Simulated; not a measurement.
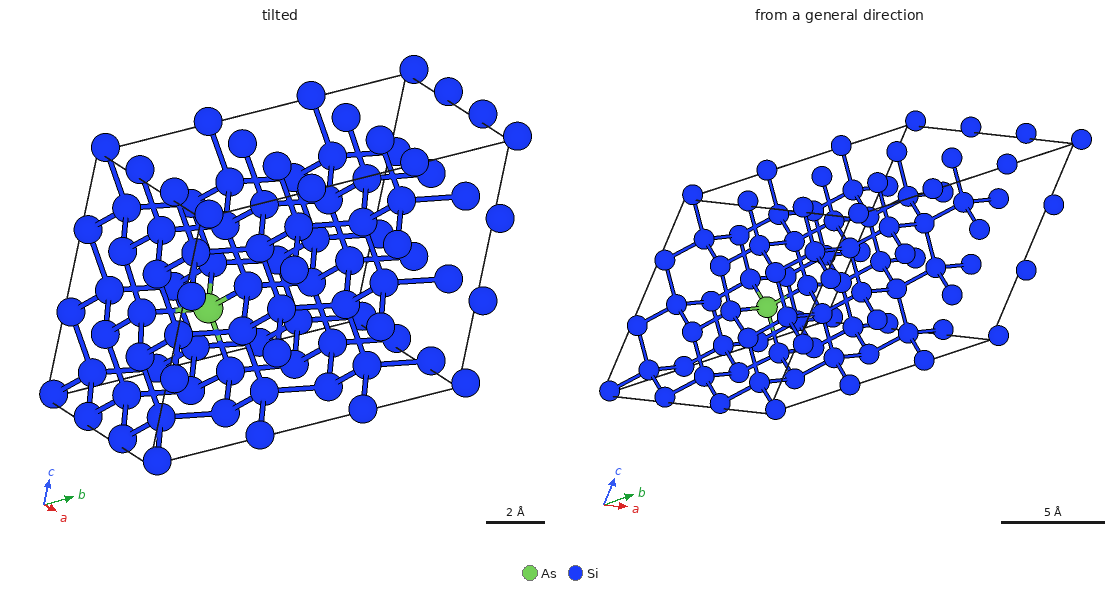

Ball-and-stick drawing of the structure, looking slightly off an axis and from a general direction. The supercell is outlined; an atom on or near a face, edge or corner is repeated at each equivalent position. The host is Si, in a cell of 54 sites, and the cell is neutral.

**What defect is present?**

Arsenic on a silicon site (a substitutional impurity). It is bonded to four Si in a tetrahedral arrangement at about 2.4 Å.

Computational set-up: DFT PBE, scalar-relativistic, plane waves, PAW, plane waves up to 420 eV, Brillouin-zone sampling on a 2×2×2 mesh, Gaussian smearing of 0.01 eV, collinear spins.

**Does the defect carry a magnetic moment?**

No net moment in this solution; with an odd number of electrons that comes from partly filled bands.

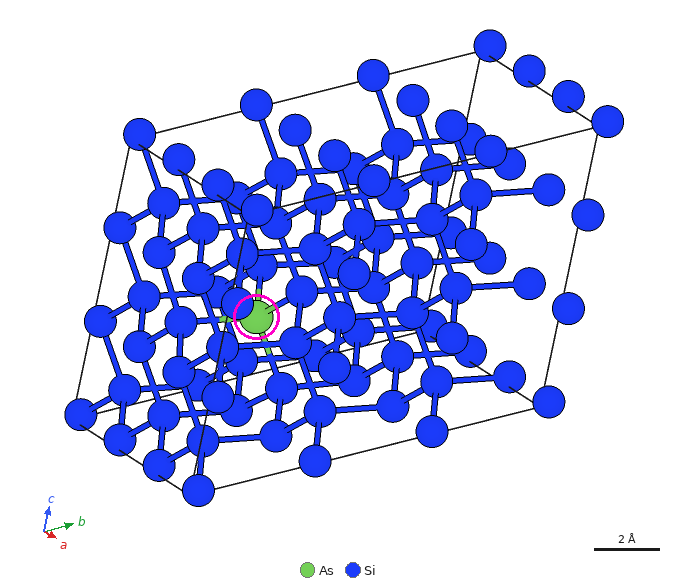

The same cell with a ring at the defect's site.

The atoms were relaxed in the host's cell with the program, DFT PBE, scalar-relativistic, plane waves, PAW.

The PBE relaxation behind this (54 atoms in its input) took 6.2 min of wall time on 8 threads of AMD EPYC (Zen 3), with a peak memory of 8.4 GiB. Command: `dft run input.yaml --threads 8 --pin off --max-ram 20480MiB --backend cpu --events-out ev --progress --plain --runs-dir out`. The machine was shared, so the time is rough. The program was a development build.
